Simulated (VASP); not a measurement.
# CdGeAs2 with PBEsol: from relaxation to properties, part 5 of 6

What structure and properties does PBEsol give CdGeAs2, and how near are they to the measured ones? The start is a computed cell from the Materials Project.

VASP 6.6.1; PBEsol; plane waves and PAW (Cd, Ge_d, As).

So far, gap on the k-mesh (eV): step 2 (relaxing cell and atoms (PBEsol)) 0.222; step 3 (second relaxation) 0.222; step 6 (total and projected DOS (PBEsol)) 0.136. The relaxed cell has a = 5.949, c = 11.290 Å (conventional setting).

## (7) Zone-centre phonons (PBEsol) (continued)

Parts of OUTCAR (step 7):

```text
   k-points           NKPTS =     40   k-points in BZ     NKDIM =     40   number of bands    NBANDS=     44

   NELECT =      72.0000    total number of electrons

  Total       -0.0661372     -0.0661372      0.0212145      0.0000000     -0.0000000      0.0000000
  in kB       -0.5304912     -0.5304912      0.1701635      0.0000000     -0.0000000      0.0000000
  external PRESSURE =      -0.2969396 kB  Pullay stress =       0.0000000 kB

 POSITION                                       TOTAL-FORCE (eV/Angst)
 -----------------------------------------------------------------------------------
      2.97426      0.00000      2.82248        -0.000000      0.000000      0.000000
      0.00000      0.00000      5.64496        -0.000000      0.000000      0.000000
      0.00000      0.00000      0.00000        -0.000000      0.000000     -0.000000
      0.00000      2.97426      2.82248        -0.000000      0.000000     -0.000000
      1.33518      4.46139      1.41124        -0.001361      0.000000     -0.000000
      1.48713      1.63908      4.23372        -0.000000      0.001361      0.000000
      1.63908     -1.48713      7.05620         0.001361      0.000000      0.000000
      1.48713      1.33518     -1.41124        -0.000000     -0.001361     -0.000000
 -----------------------------------------------------------------------------------
    total drift:                               -0.000007     -0.000007     -0.000000

 Eigenvectors and eigenvalues of the dynamical matrix
 ----------------------------------------------------

   1 f  =    7.772666 THz    48.837099 2PiTHz  259.268223 cm-1    32.145148 meV
             X         Y         Z           dx          dy          dz
      2.974258  0.000000  2.822479    -0.044897   -0.007802    0.000000
      0.000000  0.000000  5.644958    -0.043595    0.013271   -0.000000
      0.000000  0.000000  0.000000    -0.496757   -0.133500    0.000000
      0.000000  2.974258  2.822479    -0.476539    0.193650    0.000000
      1.335178  4.461387  1.411239     0.176526   -0.022060    0.016796
      1.487129  1.639080  4.233718     0.356955   -0.010909    0.271785
      1.639080 -1.487129  7.056197     0.176526   -0.022060   -0.016796
      1.487129  1.335178 -1.411239     0.356955   -0.010909   -0.271785

   2 f  =    7.772666 THz    48.837099 2PiTHz  259.268223 cm-1    32.145148 meV
             X         Y         Z           dx          dy          dz
      2.974258  0.000000  2.822479    -0.007802    0.044897    0.000000
      0.000000  0.000000  5.644958     0.013271    0.043595    0.000000
      0.000000  0.000000  0.000000    -0.133500    0.496757   -0.000000
      0.000000  2.974258  2.822479     0.193650    0.476539   -0.000000
      1.335178  4.461387  1.411239    -0.010909   -0.356955    0.271785
      1.487129  1.639080  4.233718    -0.022060   -0.176526   -0.016796
      1.639080 -1.487129  7.056197    -0.010909   -0.356955   -0.271785
      1.487129  1.335178 -1.411239    -0.022060   -0.176526    0.016796

   3 f  =    7.752392 THz    48.709714 2PiTHz  258.591956 cm-1    32.061302 meV
             X         Y         Z           dx          dy          dz
      2.974258  0.000000  2.822479    -0.000000   -0.000000   -0.000376
      0.000000  0.000000  5.644958    -0.000000   -0.000000   -0.000376
      0.000000  0.000000  0.000000    -0.000000   -0.000000   -0.470897
      0.000000  2.974258  2.822479    -0.000000   -0.000000   -0.470897
      1.335178  4.461387  1.411239     0.000000   -0.291604    0.232583
      1.487129  1.639080  4.233718     0.291604    0.000000    0.232583
      1.639080 -1.487129  7.056197     0.000000    0.291604    0.232583
      1.487129  1.335178 -1.411239    -0.291604    0.000000    0.232583

   4 f  =    7.432112 THz    46.697338 2PiTHz  247.908579 cm-1    30.736733 meV
             X         Y         Z           dx          dy          dz
      2.974258  0.000000  2.822479     0.077583   -0.048854   -0.000000
      0.000000  0.000000  5.644958    -0.059454   -0.069793    0.000000
[...]
0.000000  0.000000  5.644958    -0.000000   -0.000000   -0.061287
      0.000000  0.000000  0.000000    -0.000000   -0.000000    0.507106
      0.000000  2.974258  2.822479     0.000000   -0.000000   -0.507106
      1.335178  4.461387  1.411239    -0.345751   -0.000000    0.000000
      1.487129  1.639080  4.233718    -0.000000   -0.345751   -0.000000
      1.639080 -1.487129  7.056197     0.345751   -0.000000   -0.000000
      1.487129  1.335178 -1.411239    -0.000000    0.345751    0.000000

   7 f  =    6.005107 THz    37.731201 2PiTHz  200.308815 cm-1    24.835117 meV
             X         Y         Z           dx          dy          dz
      2.974258  0.000000  2.822479    -0.000000    0.000000   -0.354484
      0.000000  0.000000  5.644958    -0.000000   -0.000000   -0.354484
      0.000000  0.000000  0.000000     0.000000   -0.000000   -0.122612
      0.000000  2.974258  2.822479    -0.000000   -0.000000   -0.122612
      1.335178  4.461387  1.411239     0.000000    0.320478    0.277394
      1.487129  1.639080  4.233718    -0.320478   -0.000000    0.277394
      1.639080 -1.487129  7.056197    -0.000000   -0.320478    0.277394
      1.487129  1.335178 -1.411239     0.320478    0.000000    0.277394

   8 f  =    5.999907 THz    37.698529 2PiTHz  200.135362 cm-1    24.813611 meV
             X         Y         Z           dx          dy          dz
      2.974258  0.000000  2.822479     0.000000   -0.000000    0.000000
      0.000000  0.000000  5.644958     0.000000    0.000000    0.000000
      0.000000  0.000000  0.000000     0.000000   -0.000000    0.000000
      0.000000  2.974258  2.822479    -0.000000    0.000000    0.000000
      1.335178  4.461387  1.411239     0.000000    0.268110   -0.422039
      1.487129  1.639080  4.233718     0.268110    0.000000    0.422039
      1.639080 -1.487129  7.056197     0.000000   -0.268110   -0.422039
      1.487129  1.335178 -1.411239    -0.268110    0.000000    0.422039

   9 f  =    5.924404 THz    37.224128 2PiTHz  197.616847 cm-1    24.501355 meV
             X         Y         Z           dx          dy          dz
      2.974258  0.000000  2.822479    -0.365980    0.174001    0.000000
      0.000000  0.000000  5.644958    -0.100586   -0.392556    0.000000
      0.000000  0.000000  0.000000    -0.011093    0.026673    0.000000
      0.000000  2.974258  2.822479     0.013392   -0.025596    0.000000
      1.335178  4.461387  1.411239    -0.039901    0.152036    0.191854
      1.487129  1.639080  4.233718     0.324562   -0.018691   -0.409564
      1.639080 -1.487129  7.056197    -0.039901    0.152036   -0.191854
      1.487129  1.335178 -1.411239     0.324562   -0.018691    0.409564

  10 f  =    5.924404 THz    37.224128 2PiTHz  197.616847 cm-1    24.501355 meV
             X         Y         Z           dx          dy          dz
      2.974258  0.000000  2.822479    -0.174001   -0.365980   -0.000000
      0.000000  0.000000  5.644958     0.392556   -0.100586   -0.000000
      0.000000  0.000000  0.000000    -0.026673   -0.011093   -0.000000
      0.000000  2.974258  2.822479     0.025596    0.013392    0.000000
      1.335178  4.461387  1.411239     0.018691    0.324562    0.409564
      1.487129  1.639080  4.233718    -0.152036   -0.039901    0.191854
      1.639080 -1.487129  7.056197     0.018691    0.324562   -0.409564
      1.487129  1.335178 -1.411239    -0.152036   -0.039901   -0.191854

  11 f  =    5.604359 THz    35.213227 2PiTHz  186.941301 cm-1    23.177757 meV
             X         Y         Z           dx          dy          dz
      2.974258  0.000000  2.822479    -0.000000   -0.000000   -0.000000
      0.000000  0.000000  5.644958     0.000000   -0.000000    0.000000
      0.000000  0.000000  0.000000    -0.000000    0.000000    0.000000
      0.000000  2.974258  2.822479     0.000000   -0.000000   -0.000000
    [... 145 further lines ...]
      1.639080 -1.487129  7.056197     0.000000   -0.003065   -0.335411
      1.487129  1.335178 -1.411239     0.003065   -0.000000   -0.335411

 ELASTIC MODULI CONTR FROM IONIC RELAXATION (kBar)
 Direction    XX          YY          ZZ          XY          YZ          ZX
 --------------------------------------------------------------------------------
 XX         -26.2658     14.9258      2.6658      0.0000     -0.0000     -0.0000
 YY          14.9258    -26.2658      2.6658     -0.0000     -0.0000      0.0000
 ZZ           2.6658      2.6658     -1.2534     -0.0000      0.0000      0.0000
 XY           0.0000     -0.0000     -0.0000   -237.2372     -0.0000      0.0000
 YZ          -0.0000     -0.0000      0.0000     -0.0000   -256.0421     -0.0000
 ZX          -0.0000     -0.0000      0.0000     -0.0000     -0.0000   -252.2206
 --------------------------------------------------------------------------------

[... 7 parts as in an earlier step ...]

[... 3 further parts left out ...]
```

Energies printed during the response cycles are not total energies of the cell. The gap is under twice the smearing width, so the edge states are partly filled and the run can't tell a small gap from a semimetal. Methfessel-Paxton smearing is not meant for a cell with a gap.

This step gave:

```yaml
bands: 44
irreducible_k_points: 40
pressure_of_the_cell: -0.02969 GPa
largest_force_of_the_cell: 0.001361 eV/Å
fermi_energy: 2.949 eV
valence_top_at_k: 0.1429, 0, 0
gap_on_the_k_mesh: 0.1629 eV
least_direct_gap_on_the_k_mesh: 0.2220 eV
```

Transverse limit, no LO-TO splitting. The modes at Γ (shares of kinetic energy by element, %):

```tsv
mode	frequency (cm⁻¹)	symmetry	Cd %	Ge %	As %
1	-0.9	acoustic	33	22	45
2	-0.1	acoustic	34	22	45
3	-0.1	acoustic	34	22	45
4	41.0	E	60	6	34
5	41.0	E	60	6	34
6	66.6	B	42	30	27
7	70.0	B	70	11	20
8	87.0	E	20	38	41
9	87.0	E	20	38	41
10	154.6	E	51	29	19
11	154.6	E	51	29	19
12	182.1	A2	0	0	100
13	186.3	B	29	38	33
14	186.9	A1	0	0	100
15	197.6	E	33	0	67
16	197.6	E	33	0	67
17	200.1	A2	0	0	100
18	200.3	B	25	3	72
19	247.2	B	1	51	48
20	247.9	E	2	51	47
21	247.9	E	2	51	47
22	258.6	B	0	44	56
23	259.3	E	0	53	47
24	259.3	E	0	53	47
```

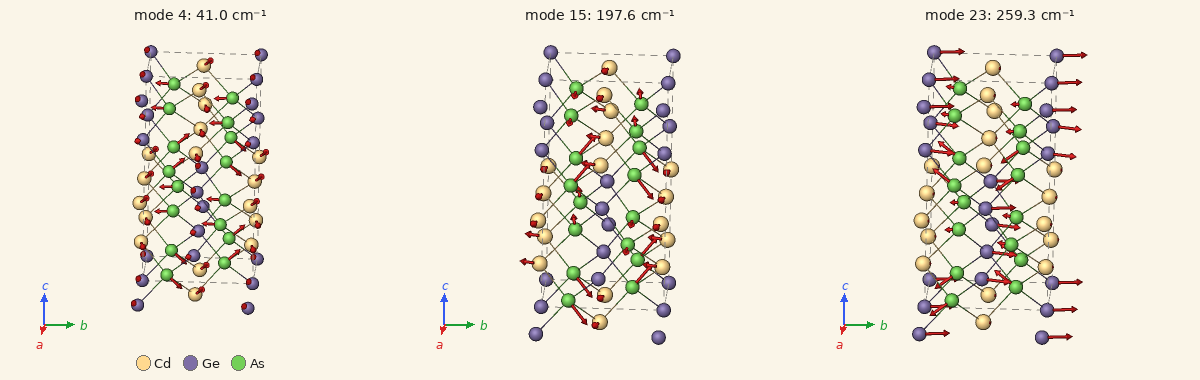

Displacement patterns of modes 4, 15 and 23 at Γ; arrows are exaggerated. Bonds to atoms that aren't drawn are left out. 2×1×1 conventional cells are drawn. Some periodic images of atoms are drawn too.

The three acoustic modes lie within 0.9 cm⁻¹ of zero, and all others are real. By the characters of their eigenvectors the optical modes sort into (cm⁻¹) Raman active: E 41, B 67, B 70, E 87, E 155, B 186, A1 187, E 198, B 200, B 247 and more; infrared active: E 41, B 67, E 87, E 155, E 198, B 200, E 248, B 259, E 259; silent: A2 182, A2 200. In this point group the infrared-active B modes are B2 and the others B1.

Wall times in the study that this comes from, which may hold more runs than are used here (VASP, PBEsol, CdGeAs2, 8 atoms, cutoff 410 eV), all on 4 MPI ranks of AMD EPYC 9R45 (Zen 5), shared host:

| run | k-mesh | runs | wall time |
| --- | --- | --- | --- |
| cell relaxation | 5×5×5 | 2 | 35 s to 2 min each |
| SCF | 5×5×5 | 1 | 30 s |
| SCF and bands | 5×5×5 | 1 | 3.1 min |
| SCF and DOS | 8×8×8 | 1 | 1.7 min |
| DFPT phonons | 7×7×7 | 1 | 37 min |
| SCF and field gradients | 5×5×5 | 1 | 39 s |

(Part 5 of 6 ends here.)

[Lines on the potential files, build, host, timing and source positions are cut from VASP's logs without a mark.]

[Logs are printed without paths, hosts, clocks, repeated set-up lines and the standing remarks that a program may print on its own settings, such as how far it seeks lower states.]

[Hosts, paths, dates, database ids (printed as entryN), source tags and the programs' standing remarks are cut or masked in the printed files.]

[A measured line is paired with the nearest computed mode of its activity, which favours agreement.]

[In band tables of VASP the shares of atoms and orbitals are scaled to a sum of 1 inside the atoms' spheres.]
